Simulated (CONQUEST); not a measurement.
## Ta: single-point calculation at one volume of an equation of state

The run: single-point calculation at one volume of an equation of state of Ta (2 atoms in the cell). Method and program: Kohn-Sham DFT of a periodic cell, PBEsol, PseudoDojo NC PBEsol, no spin polarisation (CONQUEST 1.3).

The structure derives from an entry of the Crystallography Open Database. It belongs to a series of runs on one base structure; here: volume scaled by 0.94.

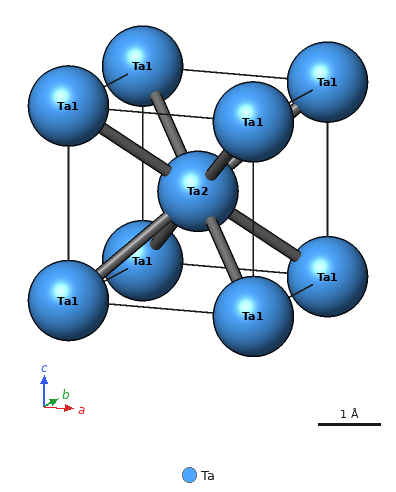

The input geometry (ball-and-stick view of the cell of the calculation, seen slightly off an axis; atoms are numbered from 1 in the order of the input). An atom can appear more than once, as a periodic image.

The input
```
IO.Title Ta
IO.Coordinates coords.dat
IO.FractionalAtomicCoords T
IO.Iprint 2
IO.Iprint_init 1
General.NumberOfSpecies 1
General.PseudopotentialType hamann
AtomMove.TypeOfRun static
AtomMove.FullStress T
Grid.PointsAlongX 32
Grid.PointsAlongY 32
Grid.PointsAlongZ 32
DM.SolutionMethod diagon
Diag.MPMesh T
Diag.GammaCentred T
Diag.MPMeshX 8
Diag.MPMeshY 8
Diag.MPMeshZ 8
Diag.kT 0.00183747
minE.SCTolerance 1e-6
SC.MaxIters 100
IO.AtomChargeOutput T
%block ChemicalSpeciesLabel
1 180.950 Ta
%endblock
```

Run on 1 thread of Intel Xeon (Sapphire Rapids), 32 GiB of memory available, shared host.

Launched with:
```bash
OMP_NUM_THREADS=1 Conquest
```

What the program printed
```
Simulation cell dimensions:     6.1135 a0 x     6.1135 a0 x     6.1135 a0

      Atomic coordinates (a0)
         Atom         X         Y         Z  Species
            1    0.0000    0.0000    0.0000        1
            2    3.0568    3.0568    3.0568        1

         Monkhorst-Pack mesh:   8 x   8 x   8 gamma-centred
        This calculation includes non-local pseudopotentials,
         with a maximum core radius of      7.69991177

    Job title: Ta
    Job to be run: static calculation

    Ground state search:
      Support functions represented with PAO basis
      1:1 PAO to SF mapping
      Non-spin-polarised electrons
      Solving for the K matrix using diagonalisation
      Using Fermi-Dirac smearing

    Integration grid size:     32 x   32 x   32

    Integration grid spacing:  0.191 a0 x 0.191 a0 x 0.191 a0

    Number of species:  1
    --------------------------------------------------------
    |   #  mass (au)  Charge (e)  SF Rad (a0)  NSF  Label  |
    --------------------------------------------------------
    |   1    180.950      13.000        8.024   19  Ta     |
    --------------------------------------------------------
          SCF tolerance:                 0.00000100
          SCF iterations:               100

    LibXC version:  6. 2. 2
    Using the GGA functional Perdew, Burke & Ernzerhof SOL
    Using the GGA functional Perdew, Burke & Ernzerhof SOL

           radial cut-off to be used is taken to be max PAO cut-off radius for this species:    7.699912

           greatest ang. mom. for making density from PAOs:  2
    Minimum blocs/proc is      512. Maximum blocs/proc is      512
    set_atom_dens: In set_atomic_density, electrons :      26.000000000000
 matrix_size & matrix_size_padH =           38          38

    Screened ion int: energy:     -89.396763860942 Ha

    new_SC_potl: Starting.  Tolerance:  0.10000E-05

    PulayMixSC: Starting Pulay mixing, A_up =  0.500 A_dn =  0.500
    PulayMixSC: Spin non-polarised calculation.
          Harris-Foulkes Energy            :      -130.150711572785326 Ha
          GroundState Energy (E-(1/2)TS)   :      -130.151068416084968 Ha
          Free Energy (E-TS)               :      -130.151425259384638 Ha
          DFT Total Energy                 :      -130.132694626898768 Ha
          Total number of electrons        :        25.999999999999417
    PulayMixSC: Pulay iteration     1 residual:              0.26743E-02
          Harris-Foulkes Energy            :      -130.139724664686980 Ha
          GroundState Energy (E-(1/2)TS)   :      -130.140103542857275 Ha
          Free Energy (E-TS)               :      -130.140482421027571 Ha
          DFT Total Energy                 :      -130.138818900364072 Ha
          Total number of electrons        :        26.000010324998971
    PulayMixSC: Pulay iteration     2 residual:              0.87780E-03
          Harris-Foulkes Energy            :      -130.139136928872915 Ha
          GroundState Energy (E-(1/2)TS)   :      -130.139517443126863 Ha
          Free Energy (E-TS)               :      -130.139897957380839 Ha
          DFT Total Energy                 :      -130.139131256030453 Ha
          Total number of electrons        :        26.000017136319219
    PulayMixSC: Pulay iteration     3 residual:              0.25602E-03
          Harris-Foulkes Energy            :      -130.139132515979298 Ha
          GroundState Energy (E-(1/2)TS)   :      -130.139513007732688 Ha
          Free Energy (E-TS)               :      -130.139893499486107 Ha
          DFT Total Energy                 :      -130.139132499757551 Ha
          Total number of electrons        :        26.000021153113259
    PulayMixSC: Pulay iteration     4 residual:              0.60121E-05
          Harris-Foulkes Energy            :      -130.139132648958793 Ha
          GroundState Energy (E-(1/2)TS)   :      -130.139513152244461 Ha
          Free Energy (E-TS)               :      -130.139893655530130 Ha
          DFT Total Energy                 :      -130.139132647018130 Ha
          Total number of electrons        :        26.000020784414144
    PulayMixSC: Pulay iteration     5 residual:              0.15055E-05
          Harris-Foulkes Energy            :      -130.139133100947419 Ha
          GroundState Energy (E-(1/2)TS)   :      -130.139513599279411 Ha
          Free Energy (E-TS)               :      -130.139894097611403 Ha
          DFT Total Energy                 :      -130.139133100941024 Ha
          Total number of electrons        :        26.000021031876688
    PulayMixSC: Pulay iteration     6 residual:              0.11707E-06
    PulayMixSC: Reached SCF tolerance of  0.11707E-06 after      6 iterations
      | Number of electrons      =        26.000021
      |* band energy as 2Tr[K.H] =       -32.473895295832222 Ha
      |  screened ion-ion energy =       -89.396763860941689 Ha
      |  Ha correction           =         0.732607297354691 Ha
      |  XC correction           =        -9.001080619647094 Ha
      | GS Energy as E-(1/2)TS   =      -130.139513599279411 Ha
      | Free Energy as E-TS      =      -130.139894097611403 Ha
      |* Harris-Foulkes energy   =      -130.139133100947419 Ha
      |* DFT total energy        =      -130.139133100941024 Ha
      |  estimated accuracy      =        -0.000000000006395 Ha

    force: Forces on atoms (Ha/a0)
    force:  Atom   X              Y              Z
    force:     1  -0.0000000000  -0.0000000000  -0.0000000000
    force:     2  -0.0000000000  -0.0000000000  -0.0000000000

    force: Maximum force :        0.00000000(Ha/a0) on atom         1 in z direction
    force: Force Residual:        0.00000000 Ha/a0
    force: Total stress:        -10.50633144     0.00000000     0.00000000 GPa
                             0.00000000   -10.50633144     0.00000000
                             0.00000000     0.00000000   -10.50633144
    force: Average pressure:     10.50633144 GPa

    force: Finished force
    get_E_and_F: Change in energy during last step of electronic optimisation: -0.45199E-06

    BIBLIOGRAPHY: Please consider citing the following references in the conquest.bib file

    CONQUEST:         Bowler2002pt, Miyazaki2004, Nakata2020
    Basis:            Bowler2019
    DM:               Bowler:2006xr
    Pseudopotentials: Hamann2013, Bowler2019
    XC references from LibXC:
```

Summary

- outcome: converged
- space group (tolerance 0.01 Å): Im-3m (229)
- electrons treated: 26
- free energy: −3541.2869 eV
- gap on the k-point mesh: none (metallic)
- pressure: 10.51 GPa
- largest force (length of the vector): under 0.001 eV/Å
- wall time: 75 s
- peak memory: 0.5 GiB

Notes

Spin–orbit coupling is left out, which matters for Ta. The cell is under a pressure of 10.5 GPa at this level, so it is not at its equilibrium volume.
